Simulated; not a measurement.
# Si2W: a listed cell, distorted in several ways

A set of self-consistent runs on Si2W under moves of single atoms, further strains and shifts, swapped elements, other functionals, to map its energy surface near the listed cell.

Computed with an electronic-structure code (DFT PBE, scalar-relativistic, plane waves, PAW, unless a step's input says otherwise).

1 further run of the same task is left out (set aside as unsound or not needed).

## 1. The system as given

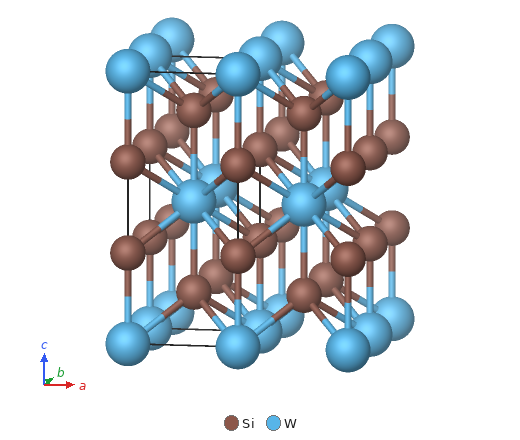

Start, viewed slightly off an axis; silicon brown, tungsten blue. 2×2×1 cells are drawn. Atoms on the faces are drawn again on the opposite ones. The cell drawn here is the conventional one.

As a file:

```cif
data_structure
_symmetry_space_group_name_H-M 'I4/mmm'
_symmetry_Int_Tables_number 139
_cell_length_a 3.2120
_cell_length_b 3.2120
_cell_length_c 7.8800
_cell_angle_alpha 90.000
_cell_angle_beta 90.000
_cell_angle_gamma 90.000
_cell_volume 81.30
loop_
_atom_site_label
_atom_site_type_symbol
_atom_site_symmetry_multiplicity
_atom_site_Wyckoff_symbol
_atom_site_fract_x
_atom_site_fract_y
_atom_site_fract_z
_atom_site_occupancy
Si1 Si 4 e 0.00000 0.00000 0.33300 1
W1 W 2 a 0.00000 0.00000 0.00000 1
```

The structure comes from the Crystallography Open Database.

## 2. One atom moved

What differs from the listed cell: atom 1 (Si) moved by 0.09 Å.

input.yaml reads:

```yaml
crystal:
  lattice:
    - [-1.606, 1.606, 3.94]
    - [1.606, -1.606, 3.94]
    - [1.606, 1.606, -3.94]
  atoms:
    - { symbol: Si, position: [0.333, 0.3610199253, 0.0280199253] }
    - { symbol: Si, position: [0.667, 0.667, 0.0] }
    - { symbol: W, position: [0.0, 0.0, 0.0] }
basis:
  ecutwfc: 420
kpoints:
  mp_grid: { grid: [16, 16, 16] }
hamiltonian:
  xc: pbe
scf:
  occupations: { method: gaussian, width: 0.1 }
output:
  forces: true
  stress: true
  eigenvalues: true
```

On the command line:

```
> dft run input.yaml --threads 1 --pin off --max-ram 1331MiB --backend cpu --events-out ev --progress --plain --runs-dir out
```

The log of the run, shortened:

```text
Warning: RAYON_NUM_THREADS=1 ignored (pool sized by the plan → 1); use --threads N
[...]
Pseudopotentials: kind: paw
Pseudopotential: Si, paw, valence charge 4, recommended cutoff 420 eV (normal), Si.paw
Pseudopotential: W, paw, valence charge 14, recommended cutoff 420 eV (normal), W.paw
Functional definition: PBE
[...]
Crystal: 3 atoms, lattice volume = 40.649 Å³
Basis set: ecut = 420 eV, 793 PW (Γ), FFT grids on a1+a3, a2+a3, a3, exchange–correlation on 48×48×64 points (8 copies of the dense FFT grid, shifted against one another)
Bands: 15, of which v1, the nominal top of the filled ones, is band 11 counted from 1 (10 counted from 0)
Symmetry: 2 space group operations
Space group: Cm (ITA 8), of the structure as read, at distance tolerance 3.4e-5 Å
k-points: 1098 of 4096 (time reversal used)
[...]
SCF iter   1: F=—  HF=-11657.420927 eV  |F-HF|=—  |Δ(HF+E_count)|=         —  Δρ=3.45e-3  dr2=2.20e-3  ethr=1.77e-3  ⟨swp⟩=5.0  Hψ=95446  notcnv=0
[...]
SCF iter   6: F=-11657.421292 eV  HF=-11657.421292 eV  |F-HF|=1.29e-9  |Δ(HF+E_count)|=   1.19e-8  Δρ=2.62e-6  dr2=3.06e-9  ethr=4.36e-10  ⟨swp⟩=2.5  Hψ=57934  notcnv=0
the search or the solves at the SCF's close seem to have found levels that the self-consistency loop had missed (the run counts 1). By its estimate they hold under 1e-12 electrons; where the run keeps them, the occupations were computed again with them
[...]
SCF converged after 6 iterations
Free energy (F): -11657.421292 eV
[...]
E sigma→0 (E₀):  -11657.420744 eV
Entropy (-TS):   -0.001096 eV (-0.365 meV/atom)
Fermi energy:    16.675438 eV
[...]
--- Forces (eV/Å), atoms counted from 1 ---
  atom   1  Si    -0.76411635     0.00000000     0.18044386
  atom   2  Si     0.30085391     0.00000000    -0.24906674
  atom   3  W      0.46326049     0.00000000     0.06862288
[...]
--- Stress (GPa, compression-positive) ---
        2.787966       0.000000       0.473802
        0.000000       3.161418       0.000000
        0.473802       0.000000       0.335600
  P = ⅓ Tr σ = 2.0950 GPa (20.950 kbar)
--- Band table (eV; the first three rows and the last of 1098) ---
  k-point 0: bands = ["-57.1414", "-21.4605", "-21.4068", "-21.3966", "2.5971", "9.8537", "12.8122", "13.3699", "13.7965", "13.8394", "17.3350", "19.2484", "19.4918", "19.8730", "19.9779"]
[...]
```

Wall time 2.3 min (1 thread of an x86-64 CPU, shared host); peak memory 0.99 GiB.

## 3. Another functional, on a distorted cell: LDA

What differs from the listed cell: strain xx, yy, zz, yz, xz, xy = +4.3, +4.3, +4.3, +0.0, +0.0, +0.0 %.

input.yaml reads:

```yaml
crystal:
  lattice:
    - [-1.67507406, 1.67507406, 4.1094594]
    - [1.67507406, -1.67507406, 4.1094594]
    - [1.67507406, 1.67507406, -4.1094594]
  atoms:
    - { symbol: Si, position: [0.333, 0.333, 0.0] }
    - { symbol: Si, position: [0.667, 0.667, 0.0] }
    - { symbol: W, position: [0.0, 0.0, 0.0] }
basis:
  ecutwfc: 420
kpoints:
  mp_grid: { grid: [18, 18, 18] }
hamiltonian:
  xc: lda
scf:
  occupations: { method: gaussian, width: 0.1 }
output:
  forces: true
  stress: true
  eigenvalues: true
```

On the command line:

```
> dft run input.yaml --threads 1 --pin off --max-ram 1331MiB --backend cpu --events-out ev --progress --plain --runs-dir out
```

The log of the run, shortened:

```text
Warning: RAYON_NUM_THREADS=1 ignored (pool sized by the plan → 1); use --threads N
[...]
[... 3 set-up lines as earlier in the session ...]
Functional definition: SPW92
[...]
Crystal: 3 atoms, lattice volume = 46.122 Å³
Basis set: ecut = 420 eV, 897 PW (Γ), FFT grids on a1+a3, a2+a3, a3
Bands: 15, of which v1, the nominal top of the filled ones, is band 11 counted from 1 (10 counted from 0)
Symmetry: 16 space group operations
Space group: I4/mmm (ITA 139), of the structure as read, at distance tolerance 3.6e-5 Å
k-points: 480 of 5832
[...]
SCF iter   1: F=—  HF=-11347.806205 eV  |F-HF|=—  |Δ(HF+E_count)|=         —  Δρ=7.12e-3  dr2=3.35e-2  ethr=1.77e-3  ⟨swp⟩=5.0  Hψ=41317  notcnv=0
[...]
SCF iter   6: F=-11347.799358 eV  HF=-11347.799358 eV  |F-HF|=2.25e-9  |Δ(HF+E_count)|=   2.44e-8  Δρ=3.25e-6  dr2=5.10e-9  ethr=4.55e-10  ⟨swp⟩=5.2  Hψ=30731  notcnv=0
[...]
SCF converged after 6 iterations
Free energy (F): -11347.799358 eV
[...]
E sigma→0 (E₀):  -11347.798306 eV
Entropy (-TS):   -0.002104 eV (-0.701 meV/atom)
Fermi energy:    14.028662 eV
[...]
--- Forces (eV/Å), atoms counted from 1 ---
  atom   1  Si     0.00000000     0.00000000     0.53647320
  atom   2  Si     0.00000000     0.00000000    -0.53647320
  atom   3  W     -0.00000000     0.00000000     0.00000000
[...]
--- Stress (GPa, compression-positive) ---
      -25.345563       0.000000      -0.000000
        0.000000     -25.345563       0.000000
       -0.000000       0.000000     -30.285849
  P = ⅓ Tr σ = -26.9923 GPa (-269.923 kbar)
--- Band table (eV; the first three rows and the last of 480) ---
  k-point 0: bands = ["-59.9637", "-24.1561", "-24.1523", "-24.1523", "1.1278", "8.1163", "10.1350", "11.3488", "11.5996", "11.5996", "14.6357", "16.0440", "16.9854", "16.9854", "17.4853"]
[...]
```

Wall time 34 s (1 thread of an x86-64 CPU, shared host); peak memory 0.56 GiB.

## 4. Substitution of an element, cell strained: W → Mo, first probe

What differs from the listed cell: Mo takes all sites of W, and lengths are scaled by 0.988 as a first guess of the size; strain xx, yy, zz, yz, xz, xy = -3.6, -3.6, -3.6, +0.0, +0.0, +0.0 %.

input.yaml reads:

```yaml
crystal:
  lattice:
    - [-1.528704826, 1.528704826, 3.75037174]
    - [1.528704826, -1.528704826, 3.75037174]
    - [1.528704826, 1.528704826, -3.75037174]
  atoms:
    - { symbol: Si, position: [0.333, 0.333, 0.0] }
    - { symbol: Si, position: [0.667, 0.667, 0.0] }
    - { symbol: Mo, position: [0.0, 0.0, 0.0] }
basis:
  ecutwfc: 420
kpoints:
  mp_grid: { grid: [8, 8, 8] }
hamiltonian:
  xc: pbe
scf:
  occupations: { method: gaussian, width: 0.1 }
output:
  forces: true
  stress: true
  eigenvalues: true
```

On the command line:

```
> dft run input.yaml --threads 1 --pin off --max-ram 1331MiB --backend cpu --events-out ev --progress --plain --runs-dir out
```

The log of the run, shortened:

```text
Warning: RAYON_NUM_THREADS=1 ignored (pool sized by the plan → 1); use --threads N
[...]
[... 2 set-up lines as earlier in the session ...]
Pseudopotential: Mo, paw, valence charge 14, recommended cutoff 420 eV (normal), Mo.paw
[... 1 set-up line as earlier in the session ...]
[...]
Crystal: 3 atoms, lattice volume = 35.058 Å³
Basis set: ecut = 420 eV, 681 PW (Γ), FFT grids on a1+a3, a2+a3, a3, exchange–correlation on 48×48×60 points (8 copies of the dense FFT grid, shifted against one another)
Bands: 15, of which v1, the nominal top of the filled ones, is band 11 counted from 1 (10 counted from 0)
[... 1 set-up line as earlier in the session ...]
Space group: I4/mmm (ITA 139), of the structure as read, at distance tolerance 3.3e-5 Å
k-points: 59 of 512
[...]
SCF iter   1: F=—  HF=-6228.467214 eV  |F-HF|=—  |Δ(HF+E_count)|=         —  Δρ=5.50e-3  dr2=8.21e-3  ethr=1.77e-3  ⟨swp⟩=5.0  Hψ=5053  notcnv=0
[...]
SCF iter   6: F=-6228.464746 eV  HF=-6228.464746 eV  |F-HF|=1.00e-11  |Δ(HF+E_count)|=   2.27e-9  Δρ=1.43e-6  dr2=2.34e-10  ethr=2.69e-11  ⟨swp⟩=1.6  Hψ=2737  notcnv=0
[...]
SCF converged after 6 iterations
Free energy (F): -6228.464746 eV
[...]
E sigma→0 (E₀):  -6228.464392 eV
Entropy (-TS):   -0.000709 eV (-0.236 meV/atom)
Fermi energy:    18.646167 eV
[...]
--- Forces (eV/Å), atoms counted from 1 ---
  atom   1  Si     0.00000000    -0.00000000     0.08803753
  atom   2  Si     0.00000000     0.00000000    -0.08803753
  atom   3  Mo    -0.00000000     0.00000000     0.00000000
[...]
--- Stress (GPa, compression-positive) ---
       41.342998       0.000000      -0.000000
        0.000000      41.342998       0.000000
        0.000000       0.000000      45.805370
  P = ⅓ Tr σ = 42.8305 GPa (428.305 kbar)
--- Band table (eV; the first three rows and the last of 59) ---
  k-point 0: bands = ["-41.8461", "-16.1323", "-15.9281", "-15.9281", "4.1531", "11.4699", "14.9948", "15.4879", "15.6407", "15.6407", "19.1879", "21.2829", "22.7384", "22.7909", "22.7909"]
[...]
```

It took 3.6 s on 1 thread of an x86-64 CPU, shared host; peak memory 0.34 GiB.

## 5. One element swapped, cell strained: W → Mo

Changes to input.yaml since step 4:

```diff
@@ -12,3 +12,3 @@
 kpoints:
-  mp_grid: { grid: [8, 8, 8] }
+  mp_grid: { grid: [20, 20, 20] }
 hamiltonian:
```

On the command line:

```
> dft run input.yaml --threads 1 --pin off --max-ram 1331MiB --backend cpu --events-out ev --progress --plain --runs-dir out
```

The log of the run, shortened:

```text
Warning: RAYON_NUM_THREADS=1 ignored (pool sized by the plan → 1); use --threads N
[...]
[... 4 set-up lines as earlier in the session ...]
[...]
Crystal: 3 atoms, lattice volume = 35.058 Å³
Basis set: ecut = 420 eV, 681 PW (Γ), FFT grids on a1+a3, a2+a3, a3, exchange–correlation on 48×48×60 points (8 copies of the dense FFT grid, shifted against one another)
Bands: 15, of which v1, the nominal top of the filled ones, is band 11 counted from 1 (10 counted from 0)
[... 2 set-up lines as earlier in the session ...]
k-points: 641 of 8000
[...]
SCF iter   1: F=—  HF=-6228.465459 eV  |F-HF|=—  |Δ(HF+E_count)|=         —  Δρ=5.61e-3  dr2=9.70e-3  ethr=1.77e-3  ⟨swp⟩=5.1  Hψ=55082  notcnv=0
[...]
SCF iter   6: F=-6228.462533 eV  HF=-6228.462533 eV  |F-HF|=2.76e-10  |Δ(HF+E_count)|=  4.16e-10  Δρ=5.73e-6  dr2=6.52e-9  ethr=4.55e-10  ⟨swp⟩=4.8  Hψ=38101  notcnv=0
[...]
SCF converged after 6 iterations
Free energy (F): -6228.462533 eV
[...]
E sigma→0 (E₀):  -6228.462026 eV
Entropy (-TS):   -0.001014 eV (-0.338 meV/atom)
Fermi energy:    18.674609 eV
[...]
--- Forces (eV/Å), atoms counted from 1 ---
  atom   1  Si    -0.00000000    -0.00000000     0.04842684
  atom   2  Si     0.00000000     0.00000000    -0.04842684
  atom   3  Mo    -0.00000000     0.00000000     0.00000000
[...]
--- Stress (GPa, compression-positive) ---
       41.198593       0.000000       0.000000
        0.000000      41.198593      -0.000000
        0.000000       0.000000      46.119400
  P = ⅓ Tr σ = 42.8389 GPa (428.389 kbar)
--- Band table (eV; the first three rows and the last of 641) ---
  k-point 0: bands = ["-41.8528", "-16.1344", "-15.9366", "-15.9366", "4.1547", "11.4677", "14.9891", "15.4876", "15.6410", "15.6410", "19.1801", "21.2860", "22.7436", "22.7878", "22.7878"]
[...]
```

Wall time 36 s (1 thread of an x86-64 CPU, shared host); peak memory 0.58 GiB.

## 6. A distortion that keeps the symmetry

The change: strain xx, yy, zz, yz, xz, xy = +3.0, +3.0, +1.5, +0.0, +0.0, +0.0 %; atoms moved by 0.25 Å root mean square, at most 0.31 Å.

input.yaml reads:

```yaml
crystal:
  lattice:
    - [-1.6547421, 1.6547421, 4.000479]
    - [1.6547421, -1.6547421, 4.000479]
    - [1.6547421, 1.6547421, -4.000479]
  atoms:
    - { symbol: Si, position: [0.294143881, 0.294143881, 0.0] }
    - { symbol: Si, position: [0.705856119, 0.705856119, 0.0] }
    - { symbol: W, position: [0.0, 0.0, 0.0] }
basis:
  ecutwfc: 420
kpoints:
  mp_grid: { grid: [18, 18, 18] }
hamiltonian:
  xc: pbe
scf:
  occupations: { method: gaussian, width: 0.1 }
output:
  forces: true
  stress: true
  eigenvalues: true
  populations: true
```

On the command line:

```
> dft run input.yaml --threads 1 --pin off --max-ram 1331MiB --backend cpu --events-out ev --progress --plain --runs-dir out
```

The log of the run, shortened:

```text
Warning: RAYON_NUM_THREADS=1 ignored (pool sized by the plan → 1); use --threads N
[...]
[... 4 set-up lines as earlier in the session ...]
[...]
Crystal: 3 atoms, lattice volume = 43.816 Å³
Basis set: ecut = 420 eV, 865 PW (Γ), exchange–correlation on 64×64×64 points (8 copies of the dense FFT grid, shifted against one another)
Bands: 15, of which v1, the nominal top of the filled ones, is band 11 counted from 1 (10 counted from 0)
[... 1 set-up line as earlier in the session ...]
Space group: I4/mmm (ITA 139), of the structure as read, at distance tolerance 3.5e-5 Å
k-points: 480 of 5832
[...]
SCF iter   1: F=—  HF=-11655.753868 eV  |F-HF|=—  |Δ(HF+E_count)|=         —  Δρ=5.47e-3  dr2=1.10e-2  ethr=1.77e-3  ⟨swp⟩=5.1  Hψ=41648  notcnv=0
[...]
SCF converged after 6 iterations
Free energy (F): -11655.753296 eV
[...]
E sigma→0 (E₀):  -11655.750696 eV
Entropy (-TS):   -0.005201 eV (-1.734 meV/atom)
Fermi energy:    15.096957 eV
[...]
--- Forces (eV/Å), atoms counted from 1 ---
  atom   1  Si    -0.00000000    -0.00000000     4.72064823
  atom   2  Si    -0.00000000     0.00000000    -4.72064823
  atom   3  W     -0.00000000     0.00000000     0.00000000
[...]
--- Stress (GPa, compression-positive) ---
       -8.693765       0.000000       0.000000
        0.000000      -8.693765       0.000000
        0.000000       0.000000      12.827162
  P = ⅓ Tr σ = -1.5201 GPa (-15.201 kbar)
--- Band table (eV; the first three rows and the last of 480) ---
  k-point 0: bands = ["-58.8165", "-23.2206", "-22.9887", "-22.9887", "1.2572", "10.0027", "11.6161", "11.6334", "11.6334", "12.8927", "16.2828", "16.4555", "17.1627", "18.5845", "19.5908"]
[...]
--- Löwdin populations: 3 sites ---
  site symbol       q [e]
     0     Si      3.9493
     1     Si      3.9493
     2      W     13.8120
  spilling = 0.013160 (of n_electrons = 22.000000)
```

Wall time 44 s (1 thread of an x86-64 CPU, shared host); peak memory 0.56 GiB.

By site:

```csv
atom,Löwdin electrons
Si1,3.95
Si2,3.95
W3,13.81
```

The Löwdin counts miss 0.29 of the 22 electrons, which the atomic orbitals do not span, so they are no charges.

## 7. Substitution of an element, cell strained: Si → Pb, first probe

What differs from the listed cell: Pb takes all sites of Si, and lengths are scaled by 1.109 as a first guess of the size; strain xx, yy, zz, yz, xz, xy = +0.3, +0.3, -5.7, +0.0, +0.0, +0.0 %; atoms moved by 0.06 Å root mean square, at most 0.07 Å.

input.yaml reads:

```yaml
crystal:
  lattice:
    - [-1.7866983372, 1.7866983372, 4.1210510031]
    - [1.7866983372, -1.7866983372, 4.1210510031]
    - [1.7866983372, 1.7866983372, -4.1210510031]
  atoms:
    - { symbol: Pb, position: [0.3236745314, 0.3236745314, 0.0] }
    - { symbol: Pb, position: [0.6763254686, 0.6763254686, 0.0] }
    - { symbol: W, position: [0.0, 0.0, 0.0] }
basis:
  ecutwfc: 420
kpoints:
  mp_grid: { grid: [8, 8, 8] }
hamiltonian:
  xc: pbe
scf:
  occupations: { method: gaussian, width: 0.1 }
output:
  forces: true
  stress: true
  eigenvalues: true
```

On the command line:

```
> dft run input.yaml --threads 1 --pin off --max-ram 1331MiB --backend cpu --events-out ev --progress --plain --runs-dir out
```

The log of the run, shortened:

```text
Warning: RAYON_NUM_THREADS=1 ignored (pool sized by the plan → 1); use --threads N
[...]
[... 1 set-up line as earlier in the session ...]
Pseudopotential: Pb, paw, valence charge 14, recommended cutoff 420 eV (normal), Pb.paw
[... 2 set-up lines as earlier in the session ...]
[...]
Crystal: 3 atoms, lattice volume = 52.622 Å³
Basis set: ecut = 420 eV, 1013 PW (Γ), exchange–correlation on 72×72×72 points (8 copies of the dense FFT grid, shifted against one another)
Bands: 26, of which v1, the nominal top of the filled ones, is band 21 counted from 1 (20 counted from 0)
[... 1 set-up line as earlier in the session ...]
Space group: I4/mmm (ITA 139), of the structure as read, at distance tolerance 3.7e-5 Å
k-points: 59 of 512
[...]
SCF iter   1: F=—  HF=-34192.143192 eV  |F-HF|=—  |Δ(HF+E_count)|=         —  Δρ=4.63e-3  dr2=7.90e-3  ethr=1.77e-3  ⟨swp⟩=7.3  Hψ=8416  notcnv=0
[...]
SCF iter   6: F=-34192.141281 eV  HF=-34192.141281 eV  |F-HF|=4.78e-8  |Δ(HF+E_count)|=   2.28e-7  Δρ=9.67e-6  dr2=8.71e-8  ethr=2.38e-10  ⟨swp⟩=8.5  Hψ=9552  notcnv=0
[...]
SCF converged after 6 iterations
Free energy (F): -34192.141281 eV
[...]
E sigma→0 (E₀):  -34192.139806 eV
Entropy (-TS):   -0.002951 eV (-0.984 meV/atom)
Fermi energy:    21.029134 eV
[...]
--- Forces (eV/Å), atoms counted from 1 ---
  atom   1  Pb    -0.00000000     0.00000000     3.83456127
  atom   2  Pb     0.00000000    -0.00000000    -3.83456127
  atom   3  W      0.00000000     0.00000000    -0.00000000
[...]
--- Stress (GPa, compression-positive) ---
       41.915694       0.000000       0.000000
        0.000000      41.915694      -0.000000
       -0.000000       0.000000      70.038318
  P = ⅓ Tr σ = 51.2899 GPa (512.899 kbar)
--- Band table (eV; the first three rows and the last of 59) ---
[... band rows left out ...]
[...]
```

Wall time 11 s (1 thread of an x86-64 CPU, shared host); peak memory 0.41 GiB.

(Part 1 of 2 ends here.)
